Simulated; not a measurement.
# PtSeS3: one candidate of a structure search, part 2 of 3

Aim: relax a trial structure of PtSeS3 and see where it ends.

DFT PBE, scalar-relativistic, plane waves, PAW.

### Step 4. Coarse relaxation

The input, input.yaml:

```yaml
crystal:
  lattice:
    - [0.0, 4.71661801, 4.71661801]
    - [4.71661801, 0.0, 4.71661801]
    - [4.71661801, 4.71661801, 0.0]
  atoms:
    - { symbol: Pt, position: [0.5, 0.5, 0.5] }
    - { symbol: Pt, position: [0.0, 0.0, 0.0] }
    - { symbol: Se, position: [0.75, 0.75, 0.75] }
    - { symbol: Se, position: [0.25, 0.25, 0.25] }
    - { symbol: S, position: [0.74370003, 0.74370003, 0.25629997] }
    - { symbol: S, position: [0.25629997, 0.25629997, 0.74370003] }
    - { symbol: S, position: [0.25629997, 0.74370003, 0.74370003] }
    - { symbol: S, position: [0.74370003, 0.25629997, 0.25629997] }
    - { symbol: S, position: [0.74370003, 0.25629997, 0.74370003] }
    - { symbol: S, position: [0.25629997, 0.74370003, 0.25629997] }
basis:
  ecutwfc: 420
kpoints:
  mp_grid: { grid: [4, 4, 4] }
hamiltonian:
  xc: pbe
scf:
  occupations: { method: gaussian, width: 0.1 }
  lower_state_search: "off"
output:
  forces: true
  stress: true
  eigenvalues: true
relax:
  adjacent_minimum: "off"
  f_tol: 0.04
  max_steps: 70
  cell: { stress_tol: 0.4 }
```

The run is started by

```console
$ dft run input.yaml --threads 1 --pin off --max-ram 2560MiB --backend cpu --events-out ev --progress --plain --runs-dir out
```

Output:

```text
Warning: RAYON_NUM_THREADS=1 ignored (pool sized by the plan → 1); use --threads N
Engine: dft, aarch64-unknown-linux-gnu
Pseudopotentials: kind: paw
Pseudopotential: Pt, paw, valence charge 18, recommended cutoff 420 eV (normal), Pt.paw
Pseudopotential: Se, paw, valence charge 16, recommended cutoff 420 eV (normal), Se.paw
Pseudopotential: S, paw, valence charge 6, recommended cutoff 420 eV (normal), S.paw
Functional definition: PBE
  parameter kappa = 0.804
  parameter beta = 0.06672455060314922
  exchange = pbe_x(kappa = kappa, mu = beta*pi^2/3)
  correlation = pbe_c(beta = beta)
Crystal: 10 atoms, lattice volume = 209.856 Å³
Basis set: ecut = 420 eV, 4111 PW (Γ), exchange–correlation on 90×90×90 points (8 copies of the dense FFT grid, shifted against one another)
Bands: 63, of which v1, the nominal top of the filled ones, is band 52 counted from 1 (51 counted from 0)
Symmetry: 48 space group operations
Space group: Fm-3m (ITA 225), of the structure as read, at distance tolerance 5.9e-5 Å
k-points: 8 of 64
Non-local potential: Pt, projectors of the file, l = 0: 3, l = 1: 2, l = 2: 2, l = 3: 1
Non-local potential: Se, projectors of the file, l = 0: 2, l = 1: 2, l = 2: 3, l = 3: 1
Non-local potential: S, projectors of the file, l = 0: 2, l = 1: 2, l = 2: 2
PAW form: soft (Blöchl's): semilocal exchange-correlation on the pseudo side does not see the compensation charge
PAW one-centre angular grid: Pt, 590 points (default); XC on 64 Gauss nodes
PAW one-centre angular grid: Se, 590 points (default); XC on 64 Gauss nodes
PAW one-centre angular grid: S, 110 points (default); XC on 64 Gauss nodes
Initial density: superposition of atomic densities (neutral atoms: chi_scale 0, normalization atom), corrected by the library's trained network
Initial wavefunctions: pseudopotential atomic-orbital guess
Functional: x = pbe(κ = 0.804, μ = 0.2195149727645171), c = pbe(β = 0.06672455060314922)
SCF iter   1: F=—  HF=-41389.281870 eV  |F-HF|=—  |Δ(HF+E_count)|=         —  Δρ=1.04e-2  dr2=5.61e-1  ethr=1.77e-3  ⟨swp⟩=7.0  Hψ=1929  notcnv=0
preconditioner: auto → Kerker (q_TF=auto, 2.427 Å⁻¹)  [metal: Δε(μ)=0.038 eV  Ē_g=7.989 eV  σ=0.100 eV  W_gap=0.21  n_scr=58 (ndim 8)  ℏωp=21.1 eV  f_vac=0.000  D(μ)=13.15/eV (n_scr^D=136)]
SCF iter   2: F=—  HF=-41389.238809 eV  |F-HF|=—  |Δ(HF+E_count)|=   4.31e-2  Δρ=5.69e-3  dr2=1.93e-1  ethr=5.39e-4  ⟨swp⟩=1.0  Hψ=584  notcnv=0
SCF iter   3: F=—  HF=-41389.217922 eV  |F-HF|=—  |Δ(HF+E_count)|=   2.09e-2  Δρ=9.72e-4  dr2=6.79e-3  ethr=1.86e-4  ⟨swp⟩=1.0  Hψ=479  notcnv=0
SCF iter   4: F=—  HF=-41389.217225 eV  |F-HF|=—  |Δ(HF+E_count)|=   6.97e-4  Δρ=3.35e-4  dr2=2.89e-4  ethr=6.53e-6  ⟨swp⟩=2.0  Hψ=702  notcnv=0
SCF iter   5: F=—  HF=-41389.217221 eV  |F-HF|=—  |Δ(HF+E_count)|=   3.69e-6  Δρ=8.01e-5  dr2=2.00e-5  ethr=2.78e-7  ⟨swp⟩=2.0  Hψ=803  notcnv=0
SCF iter   6: F=—  HF=-41389.217227 eV  |F-HF|=—  |Δ(HF+E_count)|=   6.11e-6  Δρ=2.51e-5  dr2=1.57e-6  ethr=1.92e-8  ⟨swp⟩=2.1  Hψ=738  notcnv=0
SCF iter   7: F=—  HF=-41389.217228 eV  |F-HF|=—  |Δ(HF+E_count)|=   3.29e-7  Δρ=5.93e-6  dr2=1.43e-7  ethr=1.51e-9  ⟨swp⟩=2.2  Hψ=678  notcnv=0
SCF iter   8: F=-41389.217228 eV  HF=-41389.217228 eV  |F-HF|=4.79e-9  |Δ(HF+E_count)|=   6.79e-8  Δρ=1.72e-6  dr2=8.23e-9  ethr=9.62e-11  ⟨swp⟩=9.4  Hψ=1916  notcnv=0
SCF 1 converged in 8 iterations: F = -41389.217228 eV  dr2 = 8.23e-9
relax step   1: F+E_penalty+E_count = -41389.21722766 eV  Δ(F+E_penalty+E_count) = +0.000e0 eV  max|allowed force component| = 1.213e0 eV/Å  Δτ_max = 0.0000 Å  P = -0.633 GPa  Ω = 209.856 Å³  (8 SCF iters, dr2 threshold 1.00e-7 eV, accepted)
Crystal: 10 atoms, lattice volume = 206.084 Å³
Basis set: ecut = 420 eV, 4015 PW (Γ), exchange–correlation on 90×90×90 points (8 copies of the dense FFT grid, shifted against one another)
Initial density: handed on by an earlier stage of this run
Initial wavefunctions: those handed on with the density
iter 1 solved again at ethr=2.31e-4 eV; its pass at ethr=3.10e-3 eV (dr2=2.40e-1 eV) is discarded
SCF iter   1: F=—  HF=-41389.472650 eV  |F-HF|=—  |Δ(HF+E_count)|=         —  Δρ=8.03e-3  dr2=2.31e-1  ethr=2.31e-4  ⟨swp⟩=1.0  Hψ=2157  notcnv=0
preconditioner: auto → Resta (q_TF=auto, 2.434 Å⁻¹)  ε∞=7.9  [insulator: Δε(μ)=0.160 eV  Ē_g=8.098 eV  σ=0.100 eV  W_gap=0.66  n_scr=58 (ndim 8)  ℏωp=21.3 eV  f_vac=0.000  D(μ)=14.38/eV (n_scr^D=168)  ε∞_Penn≈7.9]
SCF iter   2: F=—  HF=-41389.448431 eV  |F-HF|=—  |Δ(HF+E_count)|=   2.42e-2  Δρ=3.33e-3  dr2=4.34e-2  ethr=2.22e-4  ⟨swp⟩=1.0  Hψ=504  notcnv=0
SCF iter   3: F=—  HF=-41389.443651 eV  |F-HF|=—  |Δ(HF+E_count)|=   4.78e-3  Δρ=5.67e-4  dr2=1.09e-3  ethr=4.17e-5  ⟨swp⟩=1.9  Hψ=520  notcnv=0
SCF iter   4: F=—  HF=-41389.443602 eV  |F-HF|=—  |Δ(HF+E_count)|=   4.86e-5  Δρ=8.49e-5  dr2=9.56e-6  ethr=1.05e-6  ⟨swp⟩=2.0  Hψ=623  notcnv=0
SCF iter   5: F=—  HF=-41389.443438 eV  |F-HF|=—  |Δ(HF+E_count)|=   1.65e-4  Δρ=1.92e-5  dr2=1.68e-6  ethr=9.20e-9  ⟨swp⟩=2.0  Hψ=897  notcnv=0
SCF iter   6: F=-41389.443437 eV  HF=-41389.443437 eV  |F-HF|=9.64e-8  |Δ(HF+E_count)|=   8.77e-7  Δρ=7.92e-6  dr2=1.94e-7  ethr=9.62e-10  ⟨swp⟩=6.8  Hψ=1777  notcnv=0
SCF 2 converged in 6 iterations: F = -41389.443437 eV  dr2 = 1.94e-7
relax step   2: F+E_penalty+E_count = -41389.44343667 eV  Δ(F+E_penalty+E_count) = -2.262e-1 eV  max|allowed force component| = 4.732e-2 eV/Å  Δτ_max = 0.0572 Å  P = +0.234 GPa  Ω = 206.084 Å³  energy of the carried Pulay correction = +4.240e-4 eV  (6 SCF iters, dr2 threshold 1.00e-6 eV, accepted)
Crystal: 10 atoms, lattice volume = 206.669 Å³
iter 1 solved again at ethr=4.22e-7 eV; its pass at ethr=3.10e-3 eV (dr2=4.39e-4 eV) is discarded
SCF iter   1: F=—  HF=-41389.444316 eV  |F-HF|=—  |Δ(HF+E_count)|=         —  Δρ=3.78e-4  dr2=5.17e-4  ethr=4.22e-7  ⟨swp⟩=2.5  Hψ=2034  notcnv=0
preconditioner: auto → Resta (q_TF=auto, 2.433 Å⁻¹)  ε∞=7.9  [insulator: Δε(μ)=0.172 eV  Ē_g=8.082 eV  σ=0.100 eV  W_gap=0.67  n_scr=58 (ndim 8)  ℏωp=21.3 eV  f_vac=0.000  D(μ)=14.15/eV (n_scr^D=168)  ε∞_Penn≈7.9]
SCF iter   2: F=—  HF=-41389.444266 eV  |F-HF|=—  |Δ(HF+E_count)|=   5.00e-5  Δρ=1.66e-4  dr2=1.03e-4  ethr=4.22e-7  ⟨swp⟩=1.0  Hψ=504  notcnv=0
SCF iter   3: F=—  HF=-41389.444077 eV  |F-HF|=—  |Δ(HF+E_count)|=   1.89e-4  Δρ=3.25e-5  dr2=3.60e-6  ethr=9.94e-8  ⟨swp⟩=1.1  Hψ=505  notcnv=0
iter 4 did not close the SCF: its close was put off for the readings that it lacked (scf_convergence_deferred on its scf_iter line)
SCF iter   4: F=-41389.444077 eV  HF=-41389.444077 eV  |F-HF|=1.91e-8  |Δ(HF+E_count)|=   4.42e-7  Δρ=5.95e-6  dr2=5.09e-8  ethr=3.46e-9  ⟨swp⟩=2.1  Hψ=632  notcnv=0
iter 5 did not close the SCF: its close was put off for the readings that it lacked (scf_convergence_deferred on its scf_iter line)
SCF iter   5: F=-41389.444077 eV  HF=-41389.444077 eV  |F-HF|=1.18e-8  |Δ(HF+E_count)|=   3.94e-9  Δρ=1.76e-6  dr2=8.38e-9  ethr=4.90e-11  ⟨swp⟩=2.0  Hψ=850  notcnv=0
SCF iter   6: F=-41389.444077 eV  HF=-41389.444077 eV  |F-HF|=5.09e-11  |Δ(HF+E_count)|=   2.65e-9  Δρ=6.32e-7  dr2=5.00e-10  ethr=8.06e-12  ⟨swp⟩=1.8  Hψ=1470  notcnv=0
SCF 3 converged in 6 iterations: F = -41389.444077 eV  dr2 = 5.00e-10
relax step   3: F+E_penalty+E_count = -41389.44407659 eV  Δ(F+E_penalty+E_count) = -6.399e-4 eV  max|allowed force component| = 4.602e-3 eV/Å  Δτ_max = 0.0020 Å  P = -0.013 GPa  Ω = 206.669 Å³  energy of the carried Pulay correction = +3.578e-4 eV  (6 SCF iters, dr2 threshold 1.40e-7 eV, accepted)
Initial wavefunctions: pseudopotential atomic-orbital guess (no wavefunctions were taken with the density)
iter 1 solved again at ethr=3.14e-7 eV; its pass at ethr=3.10e-3 eV (dr2=3.27e-4 eV) is discarded
SCF iter   1: F=—  HF=-41389.443882 eV  |F-HF|=—  |Δ(HF+E_count)|=         —  Δρ=2.06e-5  dr2=1.54e-7  ethr=3.14e-7  ⟨swp⟩=3.0  Hψ=3159  notcnv=0
eigensolver tolerance schedule: the retry pair's looser diagonalisation over-reported the residual by 2129.73 of it (diagonalisation noise at 0.28 of the residual, at the tolerance the schedule requests for it); recorded, not acted on — ethr = c·dr2/N_el stays at c = 1.0e-1
preconditioner: auto → Resta (q_TF=auto, 2.433 Å⁻¹)  ε∞=7.9  [insulator: Δε(μ)=0.172 eV  Ē_g=8.082 eV  σ=0.100 eV  W_gap=0.68  n_scr=58 (ndim 8)  ℏωp=21.3 eV  f_vac=0.000  D(μ)=14.17/eV (n_scr^D=168)  ε∞_Penn≈7.9]
SCF iter   2: F=—  HF=-41389.443712 eV  |F-HF|=—  |Δ(HF+E_count)|=   1.70e-4  Δρ=1.03e-5  dr2=3.66e-8  ethr=1.48e-10  ⟨swp⟩=2.4  Hψ=924  notcnv=0
iter 3 did not close the SCF: its close was put off for the readings that it lacked (scf_convergence_deferred on its scf_iter line)
SCF iter   3: F=-41389.443712 eV  HF=-41389.443712 eV  |F-HF|=5.53e-10  |Δ(HF+E_count)|=   1.98e-8  Δρ=1.89e-6  dr2=1.57e-9  ethr=3.52e-11  ⟨swp⟩=2.5  Hψ=809  notcnv=0
iter 4 did not close the SCF: its close was put off for the readings that it lacked (scf_convergence_deferred on its scf_iter line)
SCF iter   4: F=-41389.443712 eV  HF=-41389.443712 eV  |F-HF|=1.46e-11  |Δ(HF+E_count)|=   1.20e-9  Δρ=2.04e-7  dr2=5.04e-11  ethr=1.51e-12  ⟨swp⟩=2.2  Hψ=845  notcnv=0
iter 5 did not close the SCF: its close was put off for the readings that it lacked (scf_convergence_deferred on its scf_iter line)
SCF iter   5: F=-41389.443712 eV  HF=-41389.443712 eV  |F-HF|=1.46e-11  |Δ(HF+E_count)|=  1.46e-11  Δρ=8.15e-8  dr2=1.34e-11  ethr=1.00e-12  ⟨swp⟩=1.0  Hψ=504  notcnv=0
iter 6 did not close the SCF: its close was put off for the readings that it lacked (scf_convergence_deferred on its scf_iter line)
SCF iter   6: F=-41389.443712 eV  HF=-41389.443712 eV  |F-HF|=0.00e0  |Δ(HF+E_count)|=    0.00e0  Δρ=3.67e-8  dr2=3.16e-12  ethr=1.00e-12  ⟨swp⟩=1.0  Hψ=504  notcnv=0
SCF iter   7: F=-41389.443712 eV  HF=-41389.443712 eV  |F-HF|=0.00e0  |Δ(HF+E_count)|=  7.28e-12  Δρ=8.65e-9  dr2=2.25e-13  ethr=1.00e-12  ⟨swp⟩=2.1  Hψ=1086  notcnv=0
SCF 4 converged in 7 iterations: F = -41389.443712 eV  dr2 = 2.25e-13
relax step   4: F+E_penalty+E_count = -41389.44371199 eV  Δ(F+E_penalty+E_count) = +3.646e-4 eV  max|allowed force component| = 4.598e-3 eV/Å  Δτ_max = 0.0000 Å  P = -0.012 GPa  Ω = 206.669 Å³  stress off target by 1.24e-2 GPa  SCF on the basis re-selected at this cell (its energy is not comparable with the rows above)  (7 SCF iters)
basis re-selected at this cell: Δ(F+E_penalty+E_count) = +3.646e-4 eV, ΔP = +0.001 GPa vs the last step (what re-selecting the basis moved, of the pressure what is left beyond the Pulay correction that the steps carried, after the strain that the cell walked since its last selection, with what the two solves' SCF thresholds leave and, on support functions, any second-order correction that the steps lacked; it is no measure of the basis error at this ecutwfc). This SCF's stress stands 1.24e-2 GPa from its target on what of the cell is left free (relax.cell.stress_tol is 4.00e-1 GPa) and its largest allowed force component is 4.60e-3 eV/Å (relax.f_tol is 4.00e-2 eV/Å): within both
SCF converged after 7 iterations
Free energy (F): -41389.443712 eV
Harris-Foulkes:  -41389.443712 eV  (|F-HF|=0.00e0)
Internal energy: -41389.372848 eV  (E = F + TS)
E sigma→0 (E₀):  -41389.408280 eV
Entropy (-TS):   -0.070864 eV (-7.086 meV/atom)
Fermi energy:    8.119869 eV
--- Per-component energies (eV) ---
  E_band       = -1507.574365
  E_kinetic    = 2134.754859
  E_local      = -10973.454376  (includes V_loc(G=0)·N_el)
  E_nonlocal   = -615.647769
  E_hartree    = 4716.256394
  E_xc         = -1302.506886
  E_vxc        = -1310.816531  (∫ρ·V_xc dr)
  E_paw        = -26334.838632  (= ΣΔE_a)
  E_vpaw       = -174.922598  (= ΣTr[D̂ρ^β])
  E_aug_tail   = -0.000730  (compensation charges beyond the density's cutoff)
  E_ewald      = -9013.935707
  E_smearing   = -0.070864  (= −TS)
  E_closure    = 0.000000  (closes the sum)
  Σ components = -41389.443712   (vs F -41389.443712, Δ=0.00e0)
--- Forces (eV/Å), atoms counted from 1 ---
  atom   1  Pt     0.00000000     0.00000000     0.00000000
  atom   2  Pt     0.00000000     0.00000000     0.00000000
  atom   3  Se    -0.00000000    -0.00000000     0.00000000
  atom   4  Se     0.00000000     0.00000000    -0.00000000
  atom   5  S     -0.00000000     0.00000000     0.00459844
  atom   6  S      0.00000000     0.00000000    -0.00459844
  atom   7  S      0.00459844    -0.00000000    -0.00000000
  atom   8  S     -0.00459844     0.00000000     0.00000000
  atom   9  S      0.00000000     0.00459844     0.00000000
  atom  10  S     -0.00000000    -0.00459844    -0.00000000
  max |Σ_I F_I| component: 1.77e-18 eV/Å
--- Stress (GPa, compression-positive) ---
       -0.012424       0.000000       0.000000
        0.000000      -0.012424       0.000000
        0.000000      -0.000000      -0.012424
  P = ⅓ Tr σ = -0.0124 GPa (-0.124 kbar)
--- Band table (eV; the first three rows and the last of 8) ---
  k-point 0: bands = ["-90.9641", "-90.9613", "-45.2098", "-45.2098", "-45.2098", "-45.2068", "-45.2068", "-45.2068", "-39.8774", "-39.8774", "-39.8773", "-39.8773", "-39.8771", "-39.8771", "-39.8771", "-39.8771", "-39.8771", "-39.8771", "-6.1870", "-4.1955", "-4.1955", "-4.0340", "-4.0340", "-4.0340", "-3.8198", "-3.3989", "0.4047", "1.5414", "1.5414", "2.3259", "2.3259", "2.3259", "3.5034", "3.5034", "3.5034", "4.3840", "4.3840", "4.3840", "6.0340", "6.0340", "6.2496", "6.2496", "6.2496", "6.6222", "6.6222", "6.6222", "7.0934", "7.0934", "7.0934", "8.5141", "8.5141", "8.5141", "9.2627", "9.2627", "9.2627", "9.8348", "9.8348", "9.8348", "10.5806", "13.1745", "13.1745", "14.1554", "14.1554"]
  k-point 1: bands = ["-90.9641", "-90.9613", "-45.2098", "-45.2098", "-45.2098", "-45.2069", "-45.2069", "-45.2069", "-39.8774", "-39.8774", "-39.8773", "-39.8773", "-39.8771", "-39.8771", "-39.8771", "-39.8771", "-39.8771", "-39.8771", "-5.9598", "-4.4872", "-4.1819", "-4.1819", "-4.0689", "-4.0689", "-3.8080", "-3.4988", "1.0260", "1.7863", "1.7863", "2.5768", "2.5768", "2.7850", "3.1267", "3.1267", "3.2728", "4.0992", "4.0992", "4.2815", "5.7220", "5.7220", "6.2124", "6.2124", "6.2458", "6.4419", "7.0840", "7.0840", "7.2624", "7.7003", "7.7003", "8.0490", "8.0490", "8.2538", "8.2780", "9.0250", "9.3576", "9.3576", "9.5761", "9.5761", "11.7436", "11.8569", "11.8569", "14.8097", "14.8451"]
  k-point 2: bands = ["-90.9641", "-90.9613", "-45.2098", "-45.2098", "-45.2098", "-45.2069", "-45.2069", "-45.2069", "-39.8774", "-39.8774", "-39.8774", "-39.8774", "-39.8771", "-39.8771", "-39.8771", "-39.8771", "-39.8771", "-39.8771", "-5.3264", "-5.3250", "-4.1361", "-4.1361", "-4.1357", "-4.1357", "-3.6883", "-3.6880", "2.3212", "2.3216", "2.3994", "2.3994", "2.4015", "2.4015", "3.2772", "3.2772", "3.2803", "3.2803", "3.6074", "3.6108", "6.0056", "6.0056", "6.0061", "6.0061", "6.7640", "6.7643", "7.3256", "7.3256", "7.3262", "7.3262", "7.5197", "7.5199", "7.7144", "7.7152", "8.9421", "8.9421", "8.9429", "8.9429", "10.1445", "10.1445", "10.1457", "10.1457", "13.6526", "13.6542", "15.9870"]
  k-point 7: bands = ["-90.9641", "-90.9613", "-45.2098", "-45.2098", "-45.2098", "-45.2069", "-45.2068", "-45.2068", "-39.8774", "-39.8774", "-39.8773", "-39.8773", "-39.8771", "-39.8771", "-39.8771", "-39.8771", "-39.8771", "-39.8771", "-5.1477", "-5.1462", "-4.5243", "-4.5243", "-4.1415", "-4.1412", "-3.4815", "-3.4815", "1.2325", "1.2337", "2.4042", "2.4060", "3.1257", "3.1257", "3.5011", "3.5046", "3.8133", "3.8133", "4.7242", "4.7242", "5.5261", "5.5261", "5.6113", "5.6114", "6.8132", "6.8135", "7.0146", "7.0146", "7.2476", "7.2476", "7.7126", "7.7126", "7.7250", "7.7250", "8.0614", "8.0614", "8.5383", "8.5386", "8.8937", "8.8937", "10.8506", "10.8516", "16.1423", "16.1423", "16.5656"]
--- Relaxed structure (3 steps of the walk, 3 accepted, 1 SCFs on fresh bases) ---
  F+E_penalty+E_count = -41389.44371199 eV   max|allowed force component| = 4.598e-3 eV/Å   (the final SCF, on the basis selected at the relaxed cell)
  cell:  # Å, volume = 206.6685 Å³
    - [-4.458450528783641e-34, 4.692613292359899, 4.692613292359899]
    - [4.692613292359899, 7.643058049343384e-35, 4.692613292359899]
    - [4.692613292359899, 4.692613292359899, -2.6750703172701844e-34]
  atoms:
    - { symbol: Pt, position: [0.5, 0.5, 0.5] }
    - { symbol: Pt, position: [4.597371125611153e-20, -5.516845350733343e-20, -7.355793800977594e-20] }
    - { symbol: Se, position: [0.75, 0.75, 0.75] }
    - { symbol: Se, position: [0.25, 0.25, 0.25] }
    - { symbol: S, position: [0.7499770272865407, 0.7499770272865407, 0.2500229727134593] }
    - { symbol: S, position: [0.2500229727134593, 0.2500229727134593, 0.7499770272865407] }
    - { symbol: S, position: [0.2500229727134593, 0.7499770272865407, 0.7499770272865407] }
    - { symbol: S, position: [0.7499770272865407, 0.2500229727134593, 0.2500229727134593] }
    - { symbol: S, position: [0.7499770272865407, 0.2500229727134593, 0.7499770272865407] }
    - { symbol: S, position: [0.2500229727134593, 0.7499770272865407, 0.2500229727134593] }
```

It took 29 s on 1 thread of Arm Neoverse V1, shared host; peak memory 0.49 GiB.

Step by step:

| step | E - E(step 1) (eV/cell) | largest force component (eV/Å) | pressure (GPa) | volume (Å³) |
| --- | --- | --- | --- | --- |
| 1 | 0.0000 | 1.2126 | -0.63 | 209.86 |
| 2 | -0.2262 | 0.0473 | 0.23 | 206.08 |
| 3 | -0.2268 | 0.0046 | -0.01 | 206.67 |
| 4 | -0.2265 | 0.0046 | -0.01 | 206.67 |

Step 1 is the start. Step 4 repeats the geometry before it on a plane-wave basis chosen anew for that cell, so its energy need not be comparable with the rows above.

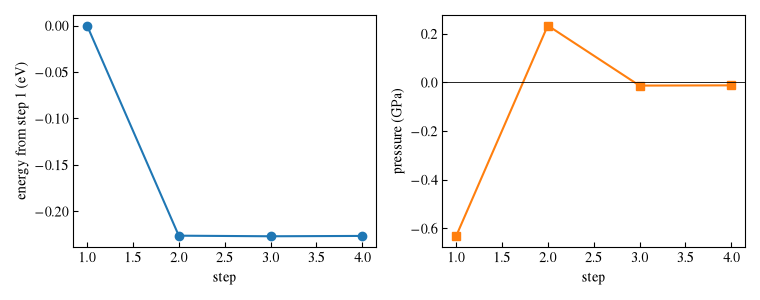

Energy and pressure along the relaxation.

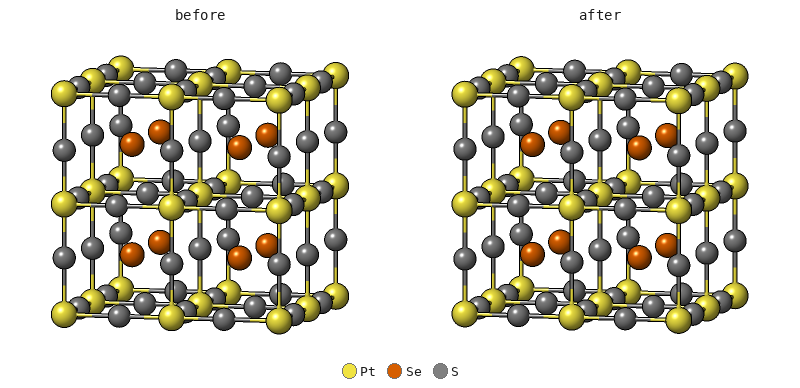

Before and after, at one scale. The change is too small to see at this scale.

Lengths and angles in the start's conventional setting:

|  | before | after | change |
| --- | --- | --- | --- |
| a (Å) | 9.433 | 9.385 | -0.5 % |
| b (Å) | 9.433 | 9.385 | -0.5 % |
| c (Å) | 9.433 | 9.385 | -0.5 % |
| volume (Å³/atom) | 20.99 | 20.67 | -1.5 % |
| shortest distance (Å) | 2.299 | 2.346 | +2.1 % |
| space group (0.01 Å) | Fm-3m | Pm-3m | changed |

(Continued in part 3 of 3.)
